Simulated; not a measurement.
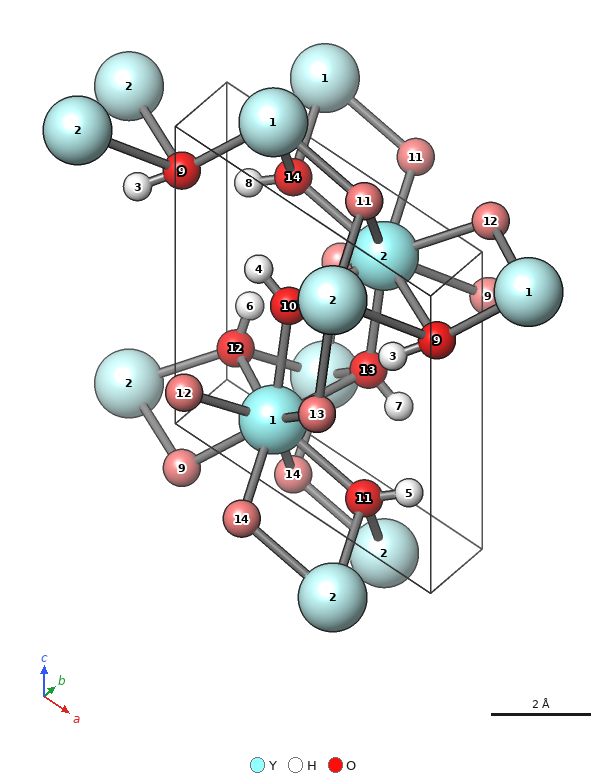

Figure 1. The input geometry (ball-and-stick view of the cell of the calculation, seen slightly off an axis; neighbours outside the cell are drawn fainter; atoms are numbered from 1 in the order of the input).

## Geometry relaxation, with input and output: YH3O3 (part 1 of 2)

YH3O3 (P1, 14 atoms in the cell), computed with DFT PBE+D3(BJ), scalar-relativistic, plane waves, PAW, no spin polarisation.

The structure derives from a Materials Project entry. It belongs to a series of runs on one base structure; here: one molecular ion turned at random, relaxed. Figures and captions count atoms from 1; the log counts them from 0 in places.

Log:
```
Engine: dft, x86_64-unknown-linux-gnu
Pseudopotentials: kind: paw
Pseudopotential: Y, paw, valence charge 11, recommended cutoff 420 eV (normal), Y.paw
Pseudopotential: H, paw, valence charge 1, recommended cutoff 420 eV (normal), H.paw
Pseudopotential: O, paw, valence charge 6, recommended cutoff 420 eV (normal), O.paw
Functional definition: PBE
  parameter kappa = 0.804
  parameter beta = 0.06672455060314922
  exchange = pbe_x(kappa = kappa, mu = beta*pi^2/3)
  correlation = pbe_c(beta = beta)
Crystal: 14 atoms, lattice volume = 120.494 Å³
Basis set: ecut = 420 eV, 2363 PW (Γ), exchange–correlation on 90×48×90 points (8 copies of the dense FFT grid, shifted against one another)
Bands: 46, of which v1, the nominal top of the filled ones, is band 32 counted from 1 (31 counted from 0)
Symmetry: 1 space group operations
Space group: P1 (ITA 1), of the structure as read, at distance tolerance 4.9e-5 Å
k-points: 52 of 96 (time reversal used)
Non-local potential: Y, projectors of the file, l = 0: 3, l = 1: 2, l = 2: 2, l = 3: 1
Non-local potential: H, projectors of the file, l = 0: 2, l = 1: 1
Non-local potential: O, projectors of the file, l = 0: 2, l = 1: 2, l = 2: 1
PAW form: soft (Blöchl's): semilocal exchange-correlation on the pseudo side does not see the compensation charge
PAW one-centre angular grid: Y, 590 points (default); XC on 64 Gauss nodes
PAW one-centre angular grid: H, 110 points (default); XC on 64 Gauss nodes
PAW one-centre angular grid: O, 110 points (default); XC on 64 Gauss nodes
Initial density: superposition of atomic densities (neutral atoms: chi_scale 0, normalization atom), corrected by the library's trained network
Initial wavefunctions: pseudopotential atomic-orbital guess
Functional: x = pbe(κ = 0.804, μ = 0.2195149727645171), c = pbe(β = 0.06672455060314922)
SCF iter   1: F=—  HF=-11210.499167 eV  |F-HF|=—  |Δ(HF+E_count)|=         —  Δρ=2.53e-3  dr2=3.54e-3  ethr=1.77e-3  ⟨swp⟩=6.1  Hψ=10036  notcnv=0  defer=93
preconditioner: auto → Resta (q_TF=auto, 2.455 Å⁻¹)  ε∞=3.4  [insulator: Δε(μ)=4.081 eV  Ē_g=16.894 eV  σ=0.020 eV  W_gap=1.00  n_scr=32 (ndim 8)  ℏωp=26.2 eV  f_vac=0.039  D(μ)=0.00/eV (n_scr^D=0)  ε∞_Penn≈3.4]
SCF iter   2: F=—  HF=-11210.497015 eV  |F-HF|=—  |Δ(HF+E_count)|=   2.15e-3  Δρ=1.35e-3  dr2=8.21e-4  ethr=5.54e-6  ⟨swp⟩=3.2  Hψ=5442  notcnv=0  defer=333
SCF iter   3: F=—  HF=-11210.496534 eV  |F-HF|=—  |Δ(HF+E_count)|=   4.81e-4  Δρ=5.36e-4  dr2=2.19e-4  ethr=1.28e-6  ⟨swp⟩=2.0  Hψ=3122  notcnv=0  defer=333
SCF iter   4: F=—  HF=-11210.496551 eV  |F-HF|=—  |Δ(HF+E_count)|=   1.62e-5  Δρ=1.03e-4  dr2=9.17e-6  ethr=3.43e-7  ⟨swp⟩=2.6  Hψ=3472  notcnv=0  defer=333
SCF iter   5: F=—  HF=-11210.496452 eV  |F-HF|=—  |Δ(HF+E_count)|=   9.91e-5  Δρ=5.14e-5  dr2=2.48e-6  ethr=1.43e-8  ⟨swp⟩=2.6  Hψ=4098  notcnv=0  defer=333
SCF iter   6: F=—  HF=-11210.496452 eV  |F-HF|=—  |Δ(HF+E_count)|=   2.25e-7  Δρ=1.75e-5  dr2=3.22e-7  ethr=3.87e-9  ⟨swp⟩=2.0  Hψ=3245  notcnv=0  defer=333
SCF iter   7: F=-11210.496452 eV  HF=-11210.496452 eV  |F-HF|=2.09e-8  |Δ(HF+E_count)|=   2.49e-8  Δρ=4.68e-6  dr2=3.26e-8  ethr=1.56e-10  ⟨swp⟩=11.4  Hψ=11009  notcnv=0
SCF 1 converged in 7 iterations: F = -11210.496452 eV  dr2 = 3.26e-8
  greatest PAW one-centre occupation: 0.993 electrons in one spin orbital (limit 2), on the Y atom at site 0 (counted from 0), in its partial waves of l = 0
relax step   1: F+E_penalty+E_count = -11210.49645180 eV  Δ(F+E_penalty+E_count) = +0.000e0 eV  max|allowed force component| = 1.907e0 eV/Å  Δτ_max = 0.0000 Å  P = -0.777 GPa  Ω = 120.494 Å³  (7 SCF iters, dr2 threshold 1.00e-7 eV, accepted)
Crystal: 14 atoms, lattice volume = 119.814 Å³
Basis set: ecut = 420 eV, 2309 PW (Γ), exchange–correlation on 90×48×90 points (8 copies of the dense FFT grid, shifted against one another)
Initial density: handed on by an earlier stage of this run
Initial wavefunctions: those handed on with the density
iter 1 solved again at ethr=2.56e-4 eV; its pass at ethr=3.10e-3 eV (dr2=1.64e-1 eV) is discarded
SCF iter   1: F=—  HF=-11210.965205 eV  |F-HF|=—  |Δ(HF+E_count)|=         —  Δρ=1.73e-2  dr2=1.68e-1  ethr=2.56e-4  ⟨swp⟩=3.0  Hψ=11512  notcnv=0
preconditioner: auto → Resta (q_TF=auto, 2.458 Å⁻¹)  ε∞=3.4  [insulator: Δε(μ)=4.103 eV  Ē_g=16.955 eV  σ=0.020 eV  W_gap=1.00  n_scr=32 (ndim 8)  ℏωp=26.3 eV  f_vac=0.037  D(μ)=0.00/eV (n_scr^D=0)  ε∞_Penn≈3.4]
SCF iter   2: F=—  HF=-11210.945808 eV  |F-HF|=—  |Δ(HF+E_count)|=   1.94e-2  Δρ=8.84e-3  dr2=4.04e-2  ethr=2.56e-4  ⟨swp⟩=2.5  Hψ=3604  notcnv=0
SCF iter   3: F=—  HF=-11210.944131 eV  |F-HF|=—  |Δ(HF+E_count)|=   1.68e-3  Δρ=2.79e-3  dr2=7.14e-3  ethr=6.31e-5  ⟨swp⟩=2.6  Hψ=4153  notcnv=0
SCF iter   4: F=—  HF=-11210.942699 eV  |F-HF|=—  |Δ(HF+E_count)|=   1.43e-3  Δρ=5.34e-4  dr2=3.09e-4  ethr=1.12e-5  ⟨swp⟩=2.1  Hψ=4058  notcnv=0
SCF iter   5: F=—  HF=-11210.942734 eV  |F-HF|=—  |Δ(HF+E_count)|=   3.50e-5  Δρ=1.41e-4  dr2=2.02e-5  ethr=4.83e-7  ⟨swp⟩=2.0  Hψ=3348  notcnv=0
SCF iter   6: F=—  HF=-11210.942749 eV  |F-HF|=—  |Δ(HF+E_count)|=   1.48e-5  Δρ=1.01e-4  dr2=9.46e-6  ethr=3.16e-8  ⟨swp⟩=2.0  Hψ=3648  notcnv=0
SCF iter   7: F=-11210.942748 eV  HF=-11210.942748 eV  |F-HF|=2.34e-7  |Δ(HF+E_count)|=   8.10e-7  Δρ=2.11e-5  dr2=5.19e-7  ethr=2.19e-9  ⟨swp⟩=4.6  Hψ=11314  notcnv=0
SCF 2 converged in 7 iterations: F = -11210.942748 eV  dr2 = 5.19e-7
  greatest PAW one-centre occupation: 0.993 electrons in one spin orbital (limit 2), on the Y atom at site 1 (counted from 0), in its partial waves of l = 0
relax step   2: F+E_penalty+E_count = -11210.94274842 eV  Δ(F+E_penalty+E_count) = -4.463e-1 eV  max|allowed force component| = 1.705e0 eV/Å  Δτ_max = 0.1950 Å  P = -0.458 GPa  Ω = 119.814 Å³  energy of the carried Pulay correction = +3.259e-3 eV  (7 SCF iters, dr2 threshold 1.40e-6 eV, accepted)
Crystal: 14 atoms, lattice volume = 119.779 Å³
Basis set: ecut = 420 eV, 2319 PW (Γ), exchange–correlation on 90×48×90 points (8 copies of the dense FFT grid, shifted against one another)
iter 1 solved again at ethr=7.30e-5 eV; its pass at ethr=3.10e-3 eV (dr2=4.67e-2 eV) is discarded
SCF iter   1: F=—  HF=-11211.117865 eV  |F-HF|=—  |Δ(HF+E_count)|=         —  Δρ=1.15e-2  dr2=4.82e-2  ethr=7.30e-5  ⟨swp⟩=3.0  Hψ=11749  notcnv=0
preconditioner: auto → Resta (q_TF=auto, 2.458 Å⁻¹)  ε∞=3.4  [insulator: Δε(μ)=3.926 eV  Ē_g=16.975 eV  σ=0.020 eV  W_gap=1.00  n_scr=32 (ndim 8)  ℏωp=26.3 eV  f_vac=0.031  D(μ)=0.00/eV (n_scr^D=0)  ε∞_Penn≈3.4]
SCF iter   2: F=—  HF=-11211.120745 eV  |F-HF|=—  |Δ(HF+E_count)|=   2.88e-3  Δρ=6.16e-3  dr2=1.57e-2  ethr=7.30e-5  ⟨swp⟩=2.0  Hψ=3114  notcnv=0
SCF iter   3: F=—  HF=-11211.123570 eV  |F-HF|=—  |Δ(HF+E_count)|=   2.82e-3  Δρ=1.75e-3  dr2=3.01e-3  ethr=2.45e-5  ⟨swp⟩=2.0  Hψ=4070  notcnv=0
SCF iter   4: F=—  HF=-11211.123046 eV  |F-HF|=—  |Δ(HF+E_count)|=   5.24e-4  Δρ=4.29e-4  dr2=1.94e-4  ethr=4.70e-6  ⟨swp⟩=2.0  Hψ=4092  notcnv=0
SCF iter   5: F=—  HF=-11211.123135 eV  |F-HF|=—  |Δ(HF+E_count)|=   8.90e-5  Δρ=1.22e-4  dr2=1.55e-5  ethr=3.03e-7  ⟨swp⟩=2.0  Hψ=3397  notcnv=0
SCF iter   6: F=—  HF=-11211.123143 eV  |F-HF|=—  |Δ(HF+E_count)|=   7.93e-6  Δρ=7.18e-5  dr2=4.86e-6  ethr=2.42e-8  ⟨swp⟩=2.0  Hψ=3616  notcnv=0
SCF iter   7: F=-11211.123143 eV  HF=-11211.123143 eV  |F-HF|=4.54e-7  |Δ(HF+E_count)|=   5.14e-7  Δρ=1.41e-5  dr2=2.46e-7  ethr=2.19e-9  ⟨swp⟩=4.1  Hψ=10269  notcnv=0
SCF 3 converged in 7 iterations: F = -11211.123143 eV  dr2 = 2.46e-7
relax step   3: F+E_penalty+E_count = -11211.12314349 eV  Δ(F+E_penalty+E_count) = -1.804e-1 eV  max|allowed force component| = 1.552e0 eV/Å  Δτ_max = 0.1972 Å  P = -0.588 GPa  Ω = 119.779 Å³  energy of the carried Pulay correction = +3.426e-3 eV  (7 SCF iters, dr2 threshold 1.40e-6 eV, accepted)
Crystal: 14 atoms, lattice volume = 119.688 Å³
Basis set: ecut = 420 eV, 2333 PW (Γ), exchange–correlation on 90×48×90 points (8 copies of the dense FFT grid, shifted against one another)
iter 1 solved again at ethr=2.16e-4 eV; its pass at ethr=3.10e-3 eV (dr2=1.38e-1 eV) is discarded
SCF iter   1: F=—  HF=-11211.248971 eV  |F-HF|=—  |Δ(HF+E_count)|=         —  Δρ=1.74e-2  dr2=1.46e-1  ethr=2.16e-4  ⟨swp⟩=2.6  Hψ=11939  notcnv=0
preconditioner: auto → Resta (q_TF=auto, 2.458 Å⁻¹)  ε∞=3.4  [insulator: Δε(μ)=3.946 eV  Ē_g=17.038 eV  σ=0.020 eV  W_gap=1.00  n_scr=32 (ndim 8)  ℏωp=26.3 eV  f_vac=0.037  D(μ)=0.00/eV (n_scr^D=0)  ε∞_Penn≈3.4]
SCF iter   2: F=—  HF=-11211.235530 eV  |F-HF|=—  |Δ(HF+E_count)|=   1.34e-2  Δρ=8.93e-3  dr2=3.44e-2  ethr=2.16e-4  ⟨swp⟩=2.3  Hψ=4000  notcnv=0
SCF iter   3: F=—  HF=-11211.236093 eV  |F-HF|=—  |Δ(HF+E_count)|=   5.63e-4  Δρ=3.30e-3  dr2=9.51e-3  ethr=5.37e-5  ⟨swp⟩=2.2  Hψ=4007  notcnv=0
SCF iter   4: F=—  HF=-11211.234815 eV  |F-HF|=—  |Δ(HF+E_count)|=   1.28e-3  Δρ=5.63e-4  dr2=3.19e-4  ethr=1.49e-5  ⟨swp⟩=2.2  Hψ=4068  notcnv=0
SCF iter   5: F=—  HF=-11211.234955 eV  |F-HF|=—  |Δ(HF+E_count)|=   1.41e-4  Δρ=2.44e-4  dr2=5.40e-5  ethr=4.99e-7  ⟨swp⟩=2.0  Hψ=3671  notcnv=0
SCF iter   6: F=—  HF=-11211.234958 eV  |F-HF|=—  |Δ(HF+E_count)|=   2.46e-6  Δρ=8.81e-5  dr2=6.87e-6  ethr=8.43e-8  ⟨swp⟩=2.1  Hψ=3521  notcnv=0
SCF iter   7: F=-11211.234961 eV  HF=-11211.234960 eV  |F-HF|=3.68e-7  |Δ(HF+E_count)|=   2.42e-6  Δρ=1.75e-5  dr2=3.29e-7  ethr=2.19e-9  ⟨swp⟩=7.5  Hψ=10605  notcnv=0
SCF 4 converged in 7 iterations: F = -11211.234961 eV  dr2 = 3.29e-7
relax step   4: F+E_penalty+E_count = -11211.23496074 eV  Δ(F+E_penalty+E_count) = -1.118e-1 eV  max|allowed force component| = 1.171e-1 eV/Å  Δτ_max = 0.1483 Å  P = +0.470 GPa  Ω = 119.688 Å³  energy of the carried Pulay correction = +3.865e-3 eV  (7 SCF iters, dr2 threshold 1.40e-6 eV, accepted)
Crystal: 14 atoms, lattice volume = 120.200 Å³
Basis set: ecut = 420 eV, 2343 PW (Γ), exchange–correlation on 90×48×90 points (8 copies of the dense FFT grid, shifted against one another)
iter 1 solved again at ethr=1.04e-5 eV; its pass at ethr=3.10e-3 eV (dr2=6.64e-3 eV) is discarded
SCF iter   1: F=—  HF=-11211.240265 eV  |F-HF|=—  |Δ(HF+E_count)|=         —  Δρ=4.28e-3  dr2=7.23e-3  ethr=1.04e-5  ⟨swp⟩=3.1  Hψ=12534  notcnv=0
preconditioner: auto → Resta (q_TF=auto, 2.456 Å⁻¹)  ε∞=3.4  [insulator: Δε(μ)=3.861 eV  Ē_g=17.001 eV  σ=0.020 eV  W_gap=1.00  n_scr=32 (ndim 8)  ℏωp=26.2 eV  f_vac=0.038  D(μ)=0.00/eV (n_scr^D=0)  ε∞_Penn≈3.4]
SCF iter   2: F=—  HF=-11211.240171 eV  |F-HF|=—  |Δ(HF+E_count)|=   9.43e-5  Δρ=2.19e-3  dr2=1.83e-3  ethr=1.04e-5  ⟨swp⟩=2.0  Hψ=2749  notcnv=0
SCF iter   3: F=—  HF=-11211.240487 eV  |F-HF|=—  |Δ(HF+E_count)|=   3.16e-4  Δρ=6.57e-4  dr2=3.62e-4  ethr=2.86e-6  ⟨swp⟩=2.1  Hψ=3946  notcnv=0
SCF iter   4: F=—  HF=-11211.240379 eV  |F-HF|=—  |Δ(HF+E_count)|=   1.08e-4  Δρ=1.28e-4  dr2=1.55e-5  ethr=5.66e-7  ⟨swp⟩=2.0  Hψ=3328  notcnv=0
SCF iter   5: F=—  HF=-11211.240390 eV  |F-HF|=—  |Δ(HF+E_count)|=   1.12e-5  Δρ=4.46e-5  dr2=1.79e-6  ethr=2.42e-8  ⟨swp⟩=2.2  Hψ=3552  notcnv=0
SCF iter   6: F=-11211.240390 eV  HF=-11211.240390 eV  |F-HF|=4.87e-8  |Δ(HF+E_count)|=   3.05e-7  Δρ=1.72e-5  dr2=2.67e-7  ethr=2.19e-9  ⟨swp⟩=7.1  Hψ=9835  notcnv=0
SCF 5 converged in 6 iterations: F = -11211.240390 eV  dr2 = 2.67e-7
relax step   5: F+E_penalty+E_count = -11211.24039028 eV  Δ(F+E_penalty+E_count) = -5.430e-3 eV  max|allowed force component| = 5.406e-2 eV/Å  Δτ_max = 0.0282 Å  P = +0.122 GPa  Ω = 120.200 Å³  energy of the carried Pulay correction = +1.402e-3 eV  (6 SCF iters, dr2 threshold 1.40e-6 eV, accepted)
Crystal: 14 atoms, lattice volume = 120.374 Å³
Basis set: ecut = 420 eV, 2351 PW (Γ), exchange–correlation on 90×48×90 points (8 copies of the dense FFT grid, shifted against one another)
iter 1 solved again at ethr=4.34e-6 eV; its pass at ethr=3.10e-3 eV (dr2=2.78e-3 eV) is discarded
SCF iter   1: F=—  HF=-11211.240973 eV  |F-HF|=—  |Δ(HF+E_count)|=         —  Δρ=2.63e-3  dr2=2.70e-3  ethr=4.34e-6  ⟨swp⟩=3.0  Hψ=11350  notcnv=0
preconditioner: auto → Resta (q_TF=auto, 2.456 Å⁻¹)  ε∞=3.4  [insulator: Δε(μ)=3.868 eV  Ē_g=16.999 eV  σ=0.020 eV  W_gap=1.00  n_scr=32 (ndim 8)  ℏωp=26.2 eV  f_vac=0.039  D(μ)=0.00/eV (n_scr^D=0)  ε∞_Penn≈3.4]
SCF iter   2: F=—  HF=-11211.241011 eV  |F-HF|=—  |Δ(HF+E_count)|=   3.83e-5  Δρ=1.37e-3  dr2=6.83e-4  ethr=4.21e-6  ⟨swp⟩=1.1  Hψ=2398  notcnv=0
SCF iter   3: F=—  HF=-11211.241138 eV  |F-HF|=—  |Δ(HF+E_count)|=   1.27e-4  Δρ=4.33e-4  dr2=1.73e-4  ethr=1.07e-6  ⟨swp⟩=2.0  Hψ=3324  notcnv=0
SCF iter   4: F=—  HF=-11211.241029 eV  |F-HF|=—  |Δ(HF+E_count)|=   1.09e-4  Δρ=6.67e-5  dr2=5.18e-6  ethr=2.70e-7  ⟨swp⟩=2.0  Hψ=3317  notcnv=0
SCF iter   5: F=—  HF=-11211.241032 eV  |F-HF|=—  |Δ(HF+E_count)|=   3.02e-6  Δρ=2.65e-5  dr2=5.75e-7  ethr=8.10e-9  ⟨swp⟩=2.3  Hψ=3724  notcnv=0
SCF iter   6: F=-11211.241032 eV  HF=-11211.241032 eV  |F-HF|=1.68e-8  |Δ(HF+E_count)|=   4.79e-7  Δρ=5.48e-6  dr2=3.62e-8  ethr=4.33e-10  ⟨swp⟩=7.2  Hψ=9986  notcnv=0
SCF 6 converged in 6 iterations: F = -11211.241032 eV  dr2 = 3.62e-8
relax step   6: F+E_penalty+E_count = -11211.24103210 eV  Δ(F+E_penalty+E_count) = -6.418e-4 eV  max|allowed force component| = 6.007e-3 eV/Å  Δτ_max = 0.0228 Å  P = +0.036 GPa  Ω = 120.374 Å³  energy of the carried Pulay correction = +5.730e-4 eV  (6 SCF iters, dr2 threshold 2.77e-7 eV, accepted)
Initial wavefunctions: pseudopotential atomic-orbital guess (no wavefunctions were taken with the density)
iter 1 solved again at ethr=4.01e-8 eV; its pass at ethr=3.10e-3 eV (dr2=2.57e-5 eV) is discarded
SCF iter   1: F=—  HF=-11211.240703 eV  |F-HF|=—  |Δ(HF+E_count)|=         —  Δρ=4.30e-5  dr2=9.76e-8  ethr=4.01e-8  ⟨swp⟩=4.1  Hψ=18055  notcnv=0
preconditioner: auto → Resta (q_TF=auto, 2.456 Å⁻¹)  ε∞=3.4  [insulator: Δε(μ)=3.867 eV  Ē_g=16.997 eV  σ=0.020 eV  W_gap=1.00  n_scr=32 (ndim 8)  ℏωp=26.2 eV  f_vac=0.038  D(μ)=0.00/eV (n_scr^D=0)  ε∞_Penn≈3.4]
SCF iter   2: F=—  HF=-11211.240650 eV  |F-HF|=—  |Δ(HF+E_count)|=   5.37e-5  Δρ=2.17e-5  dr2=2.68e-8  ethr=1.53e-10  ⟨swp⟩=3.0  Hψ=4358  notcnv=0
SCF iter   3: F=—  HF=-11211.240658 eV  |F-HF|=—  |Δ(HF+E_count)|=   7.87e-6  Δρ=3.86e-6  dr2=8.12e-9  ethr=4.19e-11  ⟨swp⟩=2.0  Hψ=3354  notcnv=0
SCF iter   4: F=-11211.240658 eV  HF=-11211.240658 eV  |F-HF|=1.54e-8  |Δ(HF+E_count)|=   1.09e-7  Δρ=1.07e-6  dr2=6.97e-10  ethr=3.50e-12  ⟨swp⟩=3.2  Hψ=8391  notcnv=0
SCF 7 converged in 4 iterations: F = -11211.240658 eV  dr2 = 6.97e-10
relax step   7: F+E_penalty+E_count = -11211.24065764 eV  Δ(F+E_penalty+E_count) = +3.745e-4 eV  max|allowed force component| = 6.093e-3 eV/Å  Δτ_max = 0.0000 Å  P = +0.027 GPa  Ω = 120.374 Å³  stress off target by 7.18e-2 GPa  SCF on the basis re-selected at this cell (its energy is not comparable with the rows above)  (4 SCF iters)
```

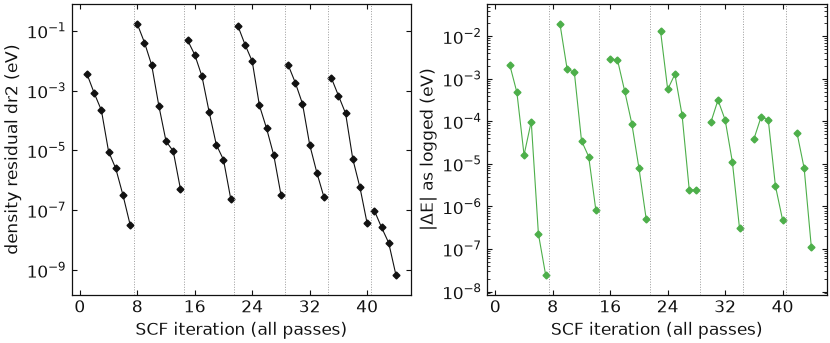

Figure 2. Convergence of the self-consistent field: density residual dr2 and size of the energy change against the SCF iteration. The dotted lines part the SCF passes of the relaxation: geometry steps, rejected trials and re-solves on a re-selected basis. The 7 passes take 4 to 7 iterations each, 44 in all.

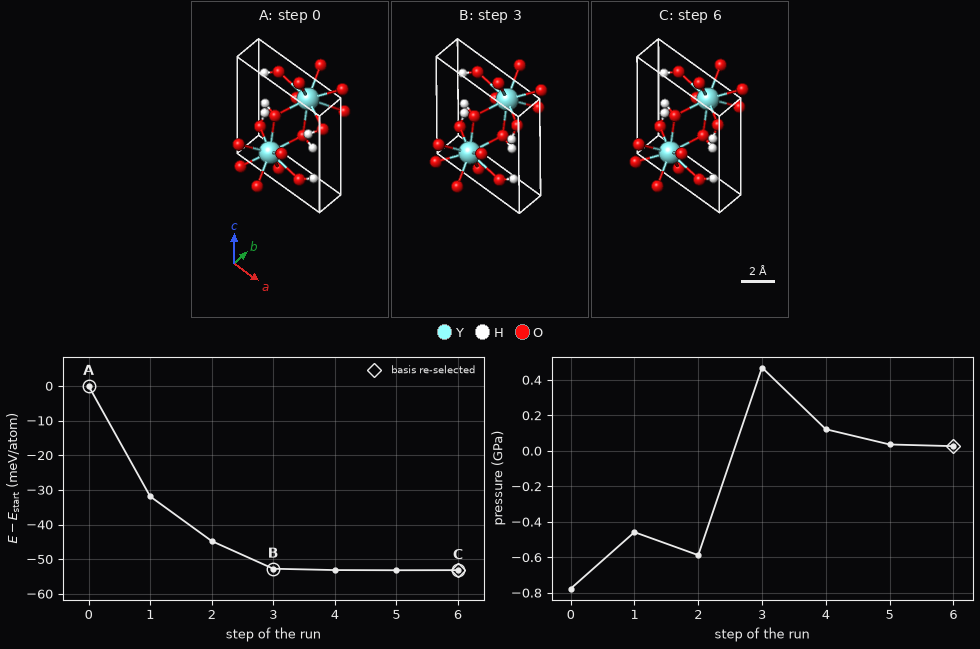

Figure 3. Frames of the relaxation (ball-and-stick view of the cell of the calculation, with bonded neighbours outside it, seen slightly off an axis) above the curves, on which the letters mark them (the first geometry is step 0 here and step 1 in the log).

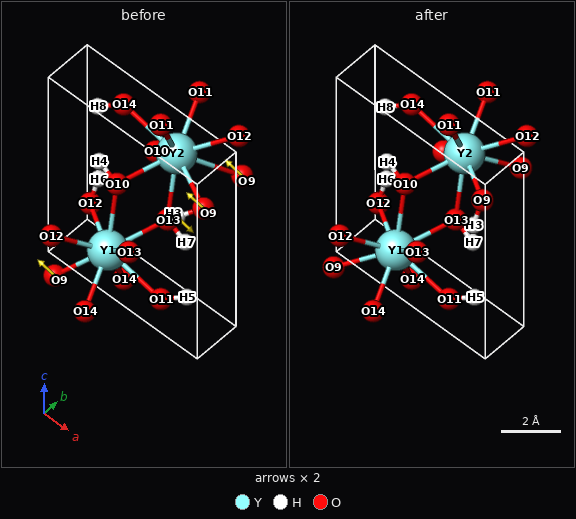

Figure 4. Before (left) and after (right) the relaxation, at one scale (ball-and-stick view of the cell of the calculation, with bonded neighbours outside it, seen slightly off an axis). The yellow arrows give the displacements, magnified 2 times. The atom that moves furthest relative to the cell is O9 (0.41 Å). By element the largest moves are O 0.41 Å, H 0.41 Å, Y 0.01 Å. Cell: a stays at 6.278 Å, b 3.528 → 3.527 Å (0.0 %), c 6.279 → 6.278 Å (0.0 %). Volume −0.1 %. Among the contacts that change: Y2–O9 2.768 → 2.416 Å, Y1–O9 2.328 → 2.453 Å, Y1–O12 2.408 → 2.401 Å, Y1–O13 2.408 → 2.415 Å. Among the angles that change: Y2–O9–H3 58.1° → 98.1°, Y1–O9–H3 161.7° → 130.3°, Y2–O9–H3 75.2° → 103.7°. The space group stays P1 (No. 1). After 5 geometry steps the energy has fallen by 53.2 meV per atom. The largest force component goes from 1.9 to 0.0061 eV/Å. Pressure: −0.78 GPa at the start and 0.03 GPa at the end. A last SCF at the same geometry on a re-selected plane-wave basis shifts the energy by +0.0 meV per atom. (Atoms are counted from 1 in the order of the input.)

Run time: the PBE+D3(BJ) cell relaxation behind this (14 atoms in its input) needed 1.7 min of wall time on 2 threads of AMD EPYC 7R13 (Zen 3), with a peak memory of 0.59 GiB. Launch command: `dft run input.yaml --threads 2 --pin off --max-ram 5120MiB --backend cpu --events-out ev --progress --plain --runs-dir out`. The host was shared, and the program was a development build.
